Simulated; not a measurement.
# Mending a geometry relaxation on NaH₂

System: NaH₂ (C2/m, 3 atoms in the cell).
Method of the first run: DFT, PBE, plane waves, PAW.

The structure derives from an entry of the Crystallography Open Database. Text and figures count atoms from 1; the logs count them from 0 in places.

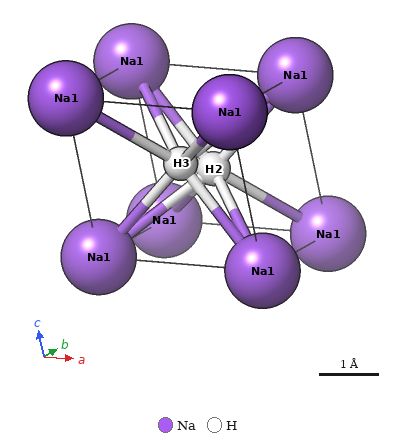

Figure 1. The input geometry (ball-and-stick view of the reduced cell, seen slightly off an axis; atoms are numbered from 1 in the order of the input). An atom can appear more than once, as a periodic image.

**The input, the first run**
```yaml
crystal:
  lattice:
    - [3.2666270179, 4.2456149888, 4.2456149888]
    - [3.1193341441, 0.9491302246, 3.1881417284]
    - [3.1193341441, 3.1881417284, 0.9491302246]
  atoms:
    - { symbol: na, position: [0.0, 0.0, 0.0] }
    - { symbol: H, position: [-0.0663298263, 0.7829492252, 0.7829492252] }
    - { symbol: H, position: [1.0663298263, 0.2170507748, 0.2170507748] }
basis:
  ecutwfc: 420
kpoints:
  mp_grid: { grid: [16, 16, 16] }
hamiltonian:
  xc: pbe
scf:
  occupations: { method: gaussian, width: 0.1 }
  max_iter: 80
output:
  forces: true
  eigenvalues: true
  stress: true
relax:
  adjacent_minimum: "off"
  f_tol: 0.025
  max_steps: 70
  cell: { stress_tol: 0.12 }
```

Command:
```bash
dft run input.yaml --threads 2 --pin off --max-ram 5120MiB --backend cpu --events-out ev --progress --plain --runs-dir out
```

Hardware: 2 threads of Intel Xeon @ 2.80GHz (Skylake/Cascade Lake), 24 GiB of memory available, shared host.

**Output (the first run)**
```
Error: YAML parse error: error: line 7 column 17: `na` is not an element symbol (H … Og, case-exact)
 --> <input>:7:17
  |
5 |     - [3.1193341441, 3.1881417284, 0.9491302246]
6 |   atoms:
7 |     - { symbol: na, position: [0.0, 0.0, 0.0] }
  |                 ^ `na` is not an element symbol (H … Og, case-exact)
8 |     - { symbol: H, position: [-0.0663298263, 0.7829492252, 0.7829492252] }
9 |     - { symbol: H, position: [1.0663298263, 0.2170507748, 0.2170507748] }
  |
```

What went wrong, and how is the input to be mended?

A setting was made wrong on purpose: an unknown element (`crystal.atoms[0].symbol`). The program refused the input: “YAML parse error: error: line 7 column 17: `na` is not an element symbol (H … Og, case-exact) --> <input>:7:17 | 5 | - [3.1193341441, 3.1881417284, 0.9491302246] 6 | atoms: 7 | - { symbol: na, position: [0.0, 0.0, 0.0] } | ^ `na` is not an element symbol (H … Og, case-exact) 8 | - { symbol: H, position: …”

A run of the same system that converges differs from this input as follows (lines with − go, lines with + come):
```diff
-    - { symbol: na, position: [0.0, 0.0, 0.0] }
+    - { symbol: Na, position: [0.0, 0.0, 0.0] }
-  max_iter: 80
```

**Output, shortened to warnings, some set-up lines, iterations and results (the second run)**
```
Basis set: ecut = 420 eV, 579 PW (Γ), FFT grids on a1−a2−a3, a2−a3, a1−a3, exchange–correlation on 48×48×48 points (8 copies of the dense FFT grid, shifted against one another)
Symmetry: 4 space group operations
k-points: 1098 of 4096
Initial density: superposition of atomic densities (neutral atoms: chi_scale 0, normalization atom), corrected by the library's trained network
[...]
SCF iter   1: F=—  HF=-1517.120151 eV  |F-HF|=—  |Δ(HF+E_count)|=         —  Δρ=4.20e-3  dr2=6.23e-3  ethr=1.77e-3  ⟨swp⟩=5.0  Hψ=66508  notcnv=0
SCF iter   2: F=—  HF=-1517.119442 eV  |F-HF|=—  |Δ(HF+E_count)|=   7.09e-4  Δρ=2.57e-3  dr2=2.72e-3  ethr=5.67e-5  ⟨swp⟩=1.0  Hψ=19764  notcnv=0
SCF iter   3: F=—  HF=-1517.119259 eV  |F-HF|=—  |Δ(HF+E_count)|=   1.83e-4  Δρ=3.19e-4  dr2=3.13e-5  ethr=2.47e-5  ⟨swp⟩=2.0  Hψ=12126  notcnv=0
SCF iter   4: F=—  HF=-1517.119283 eV  |F-HF|=—  |Δ(HF+E_count)|=   2.38e-5  Δρ=5.78e-5  dr2=7.48e-7  ethr=2.84e-7  ⟨swp⟩=2.0  Hψ=12129  notcnv=0
SCF iter   5: F=-1517.119282 eV  HF=-1517.119282 eV  |F-HF|=8.09e-9  |Δ(HF+E_count)|=   2.27e-7  Δρ=9.80e-6  dr2=1.21e-8  ethr=6.80e-9  ⟨swp⟩=2.6  Hψ=16697  notcnv=0
SCF iter   6: F=-1517.119282 eV  HF=-1517.119282 eV  |F-HF|=4.14e-11  |Δ(HF+E_count)|=   4.00e-9  Δρ=2.28e-6  dr2=8.71e-10  ethr=1.10e-10  ⟨swp⟩=3.2  Hψ=37967  notcnv=0
SCF 1 converged in 6 iterations: F = -1517.119282 eV  dr2 = 8.71e-10
relax step   1: F+E_penalty+E_count = -1517.11928237 eV  Δ(F+E_penalty+E_count) = +0.000e0 eV  max|allowed force component| = 5.996e-3 eV/Å  Δτ_max = 0.0000 Å  P = +0.048 GPa …
SCF iter   1: F=—  HF=-1517.119276 eV  |F-HF|=—  |Δ(HF+E_count)|=         —  Δρ=2.19e-6  dr2=8.35e-10  ethr=3.02e-8  ⟨swp⟩=3.2  Hψ=94092  notcnv=0
SCF iter   2: F=—  HF=-1517.119282 eV  |F-HF|=—  |Δ(HF+E_count)|=   6.23e-6  Δρ=7.70e-7  dr2=1.42e-10  ethr=1.57e-12  ⟨swp⟩=4.3  Hψ=59658  notcnv=0
SCF iter   3: F=-1517.119282 eV  HF=-1517.119282 eV  |F-HF|=3.43e-11  |Δ(HF+E_count)|=  1.91e-10  Δρ=2.76e-7  dr2=1.58e-11  ethr=1.29e-12  ⟨swp⟩=2.0  Hψ=33629  notcnv=0
SCF 2 converged in 3 iterations: F = -1517.119282 eV  dr2 = 1.58e-11
relax step   2: F+E_penalty+E_count = -1517.11928237 eV  Δ(F+E_penalty+E_count) = -3.813e-10 eV  max|allowed force component| = 5.995e-3 eV/Å  Δτ_max = 0.0000 Å  P = +0.048 …
basis re-selected at this cell: Δ(F+E_penalty+E_count) = -3.813e-10 eV, ΔP = -0.000 GPa vs the last step (what re-selecting the basis moved, of the pressure what is left beyond the Pulay correction that the steps carried, after the strain that the cell walked since its last selection, with what the …
SCF converged after 3 iterations
Free energy (F): -1517.119282 eV
Harris-Foulkes:  -1517.119282 eV  (|F-HF|=3.43e-11)
Internal energy: -1517.117704 eV  (E = F + TS)
E sigma→0 (E₀):  -1517.118493 eV
Entropy (-TS):   -0.001578 eV (-0.526 meV/atom)
Fermi energy:    3.664264 eV
--- Per-component energies (eV) ---
  E_band       = -225.724423
  E_kinetic    = 146.554300
  E_local      = -1315.287978  (includes V_loc(G=0)·N_el)
  E_nonlocal   = 117.742191
  E_hartree    = 469.428194
  E_xc         = -56.590862
  E_vxc        = -72.896808  (∫ρ·V_xc dr)
  E_paw        = -263.907192  (= ΣΔE_a)
  E_vpaw       = -40.690407  (= ΣTr[D̂ρ^β])
  E_aug_tail   = -0.002083  (compensation charges beyond the density's cutoff)
  E_ewald      = -615.054275
  E_smearing   = -0.001578  (= −TS)
  E_closure    = 0.000000  (closes the sum)
  Σ components = -1517.119282   (vs F -1517.119282, Δ=0.00e0)
--- Forces (eV/Å), atoms counted from 1 ---
  atom   1  Na     0.00000000     0.00000000    -0.00000000
  atom   2  H      0.00051702     0.00599537     0.00599537
  atom   3  H     -0.00051702    -0.00599537    -0.00599537
  max |Σ_I F_I| component: 8.67e-19 eV/Å
--- Stress (GPa, compression-positive) ---
        0.088114       0.039995       0.039995
        0.039995       0.028583      -0.009165
        0.039995      -0.009165       0.028583
  P = ⅓ Tr σ = 0.0484 GPa (0.484 kbar)
--- Relaxed structure (1 steps of the walk, 1 accepted, 1 SCFs on fresh bases) ---
  F+E_penalty+E_count = -1517.11928237 eV   max|allowed force component| = 5.995e-3 eV/Å   (the final SCF, on the basis selected at the relaxed cell)
  cell:  # Å, volume = 29.0446 Å³
    - [3.2666270179, 4.2456149888, 4.2456149888]
    - [3.1193341441, 0.9491302246, 3.1881417284]
    - [3.1193341441, 3.1881417284, 0.9491302246]
  atoms:
    - { symbol: Na, position: [0.0, 0.0, 0.0] }
    - { symbol: H, position: [-0.06632982630000006, 0.7829492251999998, 0.7829492251999999] }
    - { symbol: H, position: [1.0663298262999998, 0.2170507748, 0.21705077480000012] }
```

**The two runs side by side**

```tsv
quantity	the first run	the second run
outcome	refused	converged
free energy per atom (eV)	–	−505.7064
gap on the mesh (eV)	–	0.00
pressure (GPa)	–	0.05
volume per atom (Å³)	–	9.68
largest force (eV/Å)	–	0.008
SCF iterations	–	9
irreducible k-points	–	1098
```
